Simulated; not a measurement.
# Functionals, potentials and the resistivity of Te2Pt (P-3m1)

How much do the functional and the lattice constant change phonon scattering in Te2Pt (P-3m1)? The first relaxation steps of the session are not shown, so no cell shown is the starting entry, unless a step says so.

Method: DFT PBE, scalar-relativistic, plane waves, PAW; PAW set soft_1, in the first sound run; inputs show where later runs differ.

### 1. The cell after earlier relaxation steps

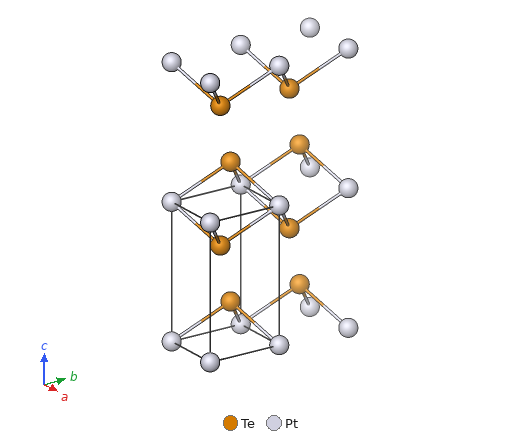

The starting structure, seen slightly off an axis (tellurium orange, platinum light grey). 1×2×2 cells are drawn. Bonds to atoms that aren't drawn are left out. Some periodic images of atoms are drawn too.

As a file:

```cif
data_structure
_symmetry_space_group_name_H-M 'P 1'
_symmetry_Int_Tables_number 1
_cell_length_a 4.0911
_cell_length_b 4.0911
_cell_length_c 5.3549
_cell_angle_alpha 90.000
_cell_angle_beta 90.000
_cell_angle_gamma 120.000
_cell_volume 77.62
loop_
_atom_site_label
_atom_site_type_symbol
_atom_site_fract_x
_atom_site_fract_y
_atom_site_fract_z
_atom_site_occupancy
Te1 Te 0.33333 0.66667 0.25429 1
Te2 Te 0.66667 0.33333 0.74571 1
Pt3 Pt 0.00000 0.00000 0.00000 1
```

### 2. Relaxing tightly for phonons

Residual forces and stress shift phonon frequencies, so the cell is relaxed again, with tight thresholds and the mesh and smearing of this input. Earlier relaxation steps are not shown.

The input, input.yaml:

```yaml
crystal:
  lattice:
    - [4.0911496384, 0.0, 0.0]
    - [-2.0455748192, 3.5430395175, 0.0]
    - [0.0, 0.0, 5.3549342008]
  atoms:
    - { symbol: Te, position: [0.3333333333, 0.6666666667, 0.2542929097] }
    - { symbol: Te, position: [0.6666666667, 0.3333333333, 0.7457070903] }
    - { symbol: Pt, position: [0.0, 0.0, 0.0] }
kpoints:
  mp_grid: { grid: [9, 9, 6] }
hamiltonian:
  xc: pbe
  pseudopotentials: { kind: paw, paw: { folder: soft_1 } }
scf:
  occupations: { method: methfessel_paxton, width: 0.2 }
output:
  forces: true
  stress: true
  eigenvalues: true
relax:
  adjacent_minimum: "off"
  f_tol: 0.001
  max_steps: 60
  cell: { stress_tol: 0.01 }
```

The run is started by

```bash
$ dft run input.yaml --threads 16 --pin off --max-ram 92160MiB --backend cuda --events-out ev --progress --plain --runs-dir out --max-vram 78GiB
```

Numbers of over 12 decimals in the logs are rounded to 6 here.

The log of the run:

```text
[the first part of the log is left out]
  E_vxc        = -475.800128  (∫ρ·V_xc dr)
  E_paw        = -18824.719107  (= ΣΔE_a)
  E_vpaw       = -1106.673735  (= ΣTr[D̂ρ^β])
  E_aug_tail   = 0.001234  (compensation charges beyond the density's cutoff)
  E_ewald      = -5539.553203
  E_smearing   = -0.000930  (= −TS)
  E_closure    = 0.000000  (closes the sum)
  Σ components = -26485.986133   (vs F -26485.986133, Δ=0.00e0)
--- Forces (eV/Å), atoms counted from 1 ---
  atom   1  Te     0.00000000     0.00000000     0.00027953
  atom   2  Te    -0.00000000     0.00000000    -0.00027953
  atom   3  Pt     0.00000000     0.00000000     0.00000000
  max |Σ_I F_I| component: 6.94e-18 eV/Å
--- Stress (GPa, compression-positive) ---
        0.003584       0.000000       0.000000
        0.000000       0.003584       0.000000
        0.000000       0.000000      -0.001181
  P = ⅓ Tr σ = 0.0020 GPa (0.020 kbar)
--- Band table (eV; the first three rows and the last of 62) ---
  k-point 0: bands = ["-86.3658", "-40.5467", "-40.5467", "-40.4546", "-24.7665", "-24.7665", "-24.7572", "-24.7554", "-24.7554", "-24.7547", "-24.7546", "-24.7546", "-24.7479", "-24.7479", "-0.9298", "2.0991", "6.3398", "7.2523", "7.2523", "9.1342", "9.1342", "10.1574", "12.2207", "12.2207", "13.7612", "13.7612", "14.0195", "15.5976", "16.6462", "18.6568"]
  k-point 1: bands = ["-86.3658", "-40.5467", "-40.5467", "-40.4546", "-24.7658", "-24.7658", "-24.7570", "-24.7564", "-24.7564", "-24.7548", "-24.7541", "-24.7541", "-24.7481", "-24.7481", "-0.8153", "1.7550", "6.7978", "7.2707", "7.2707", "9.1269", "9.1269", "10.1856", "12.0416", "12.0416", "13.3101", "14.0263", "14.0263", "15.8125", "17.1611", "18.4799"]
  k-point 2: bands = ["-86.3658", "-40.5467", "-40.5467", "-40.4546", "-24.7638", "-24.7638", "-24.7581", "-24.7581", "-24.7567", "-24.7551", "-24.7540", "-24.7540", "-24.7486", "-24.7486", "-0.4982", "1.0699", "7.3082", "7.3082", "7.7429", "9.1135", "9.1135", "10.2950", "11.7623", "11.7623", "12.0491", "14.5224", "14.5224", "16.3935", "17.8982", "18.0790"]
  k-point 61: bands = ["-86.3658", "-40.5485", "-40.5485", "-40.4544", "-24.7620", "-24.7620", "-24.7597", "-24.7576", "-24.7541", "-24.7540", "-24.7540", "-24.7511", "-24.7494", "-24.7494", "1.1859", "1.1859", "6.9808", "7.0108", "7.0108", "8.8197", "8.8197", "8.9226", "9.3837", "10.1718", "10.1718", "14.9329", "14.9329", "18.2216", "19.2434", "19.2434"]
--- Relaxed structure (3 steps of the walk, 2 accepted, 1 SCFs on fresh bases) ---
  F+E_penalty+E_count = -26485.98613273 eV   max|allowed force component| = 2.795e-4 eV/Å   (the final SCF, on the basis selected at the relaxed cell)
  cell:  # Å, volume = 77.6172 Å³
    - [4.091527, 0, 0]
    - [-2.045763, 3.543366, 0]
    - [0, 0, 5.353730]
  atoms:
    - { symbol: Te, position: [0.333333, 0.666667, 0.254233] }
    - { symbol: Te, position: [0.666667, 0.333333, 0.745767] }
    - { symbol: Pt, position: [0, 0, 0] }
```

Run time: 6.9 s. Hardware: 1 × NVIDIA GB200 with 16 threads of Arm Neoverse V2, shared host; peak memory 1.1 GiB.

Little changed from the start: no atom moved by 0.005 Å and no cell edge by 0.1 %.

Numbers from this step:

```yaml
pressure: 0.001996 GPa
volume_per_atom: 25.87 Å³/atom
metallic_on_mesh: yes
gap_on_the_k_mesh: 0 eV
```

The largest force is now 2.8e-4 eV/Å and the largest stress component 0.0036 GPa.

### 3. Relaxing tightly for phonons (LDA, PAW)

The cell is relaxed at this level, with tight thresholds.

This step: DFT LDA, scalar-relativistic, plane waves, PAW; PAW set soft_1.

input.yaml: that of step 2 with these lines changed.

```diff
@@ -12,4 +12,4 @@
 hamiltonian:
-  xc: pbe
-  pseudopotentials: { kind: paw, paw: { folder: soft_1 } }
+  xc: lda
+  pseudopotentials: { kind: paw, paw: { folder: soft_1 }, xc_functional: pbe }
 scf:
```

The log of the run:

```text
[the first part of the log is left out]
  E_paw        = -18243.685487  (= ΣΔE_a)
  E_vpaw       = -1119.305245  (= ΣTr[D̂ρ^β])
  E_aug_tail   = 0.001187  (compensation charges beyond the density's cutoff)
  E_ewald      = -5758.333634
  E_core_change = 1.821192  (= ΣΔE_core)
  E_smearing   = 0.000338  (= −TS)
  E_closure    = 0.000000  (closes the sum)
  Σ components = -25902.078642   (vs F -25902.078642, Δ=0.00e0)
--- Forces (eV/Å), atoms counted from 1 ---
  atom   1  Te    -0.00000000     0.00000000     0.00004483
  atom   2  Te    -0.00000000    -0.00000000    -0.00004483
  atom   3  Pt     0.00000000     0.00000000     0.00000000
  max |Σ_I F_I| component: 6.94e-18 eV/Å
--- Stress (GPa, compression-positive) ---
        0.000453       0.000000       0.000000
        0.000000       0.000453       0.000000
        0.000000       0.000000      -0.000666
  P = ⅓ Tr σ = 0.0001 GPa (0.001 kbar)
--- Band table (eV; the first three rows and the last of 62) ---
[...]
--- Relaxed structure (8 steps of the walk, 7 accepted, 2 SCFs on fresh bases) ---
[...]
cell:  # Å, volume = 71.2862 Å³
    - [4.020862, 0, -3.482249241823629e-17]
    - [-2.010431, 3.482169, 1.7411246209118146e-17]
    - [-4.5579402390531266e-17, 0, 5.091393]
  atoms:
    - { symbol: Te, position: [0.333333, 0.666667, 0.262706] }
    - { symbol: Te, position: [0.666667, 0.333333, 0.737294] }
    - { symbol: Pt, position: [0, 0, 0] }
```

It took 15 s on 1 × NVIDIA GB200 with 16 threads; peak memory 1.1 GiB.

Relaxation path:

```
step  energy less that of the first step (eV)  largest force component (eV/Å)  pressure (GPa)  volume (Å³)
   1                                   0.0000                          0.3604           -5.95        77.62
   2                                   0.0147                          0.8415            8.89        67.56
   3                                  -0.0963                          0.0448           -1.79        73.44
   4                                  -0.1086                          0.1112            0.34        70.80
   5                                  -0.1103                          0.0835            0.29        71.31
   6                                  -0.1109                          0.0019           -0.04        71.33
   7                                  -0.1109                          0.0000            0.00        71.30
   8                                  -0.1088                          0.0005            0.00        71.30
   9                                  -0.1088                          0.0000            0.00        71.29
  10                                  -0.1088                          0.0000            0.00        71.29
```

The log counts 2 steps on a newly chosen plane-wave basis, not all of them marked here; energy and pressure can jump at such steps. Relaxation step 2 was tried and not accepted.

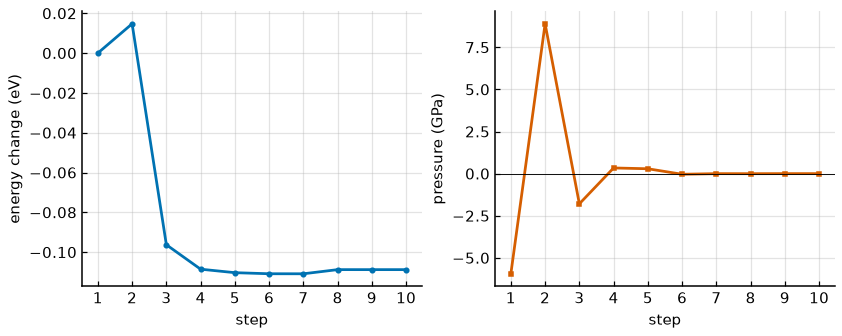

Energy and pressure along the relaxation.

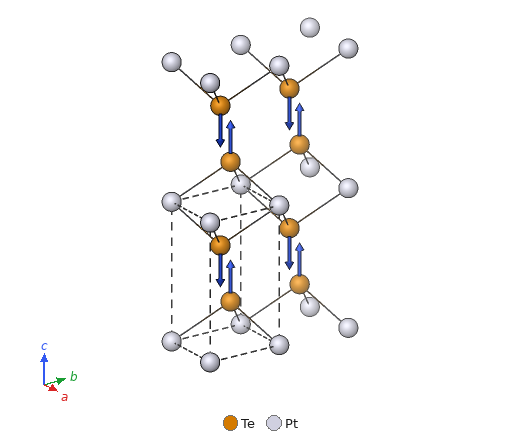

Displacements in the relaxation, exaggerated, measured against the changing cell; the longest in the cell stands for 0.04 Å. Bonds to atoms that aren't drawn are left out. 1×2×2 cells are drawn. Some periodic images of atoms are drawn too.

```
conventional cell, symmetrised  before  after  change
                         a (Å)   4.091  4.021  -1.7 %
                         b (Å)   4.091  4.021  -1.7 %
                         c (Å)   5.355  5.091  -4.9 %
              volume (Å³/atom)   25.87  23.76  -8.2 %
```

The atoms that moved most (Å, as changes of fractional coordinates times the final cell):

```
atom     dx     dy      dz  length
 Te1  0.000  0.000   0.043   0.043
 Te2  0.000  0.000  -0.043   0.043
```

Final coordinates:

```
Te Pt
1.0
     4.02086    0.00000    0.00000
    -2.01043    3.48217    0.00000
     0.00000    0.00000    5.09139
Te Pt
2 1
Direct
  0.33333 0.66667 0.26271
  0.66667 0.33333 0.73729
  0.00000 0.00000 0.00000
```

This step gave:

| Property | Result |
| --- | --- |
| pressure | 8.02e-5 GPa |
| volume per atom | 23.76 Å³/atom |

The largest force is now 4.5e-5 eV/Å and the largest stress component 6.7e-4 GPa, small enough for phonons.

[end of part 1 of 5]

[Logs are printed without paths, hosts, clocks, repeated set-up lines and the standing remarks that a program may print on its own settings, such as how far it seeks lower states.]

[Hosts, paths, dates, database ids (printed as entryN), source tags and the programs' standing remarks are cut or masked in the printed files.]
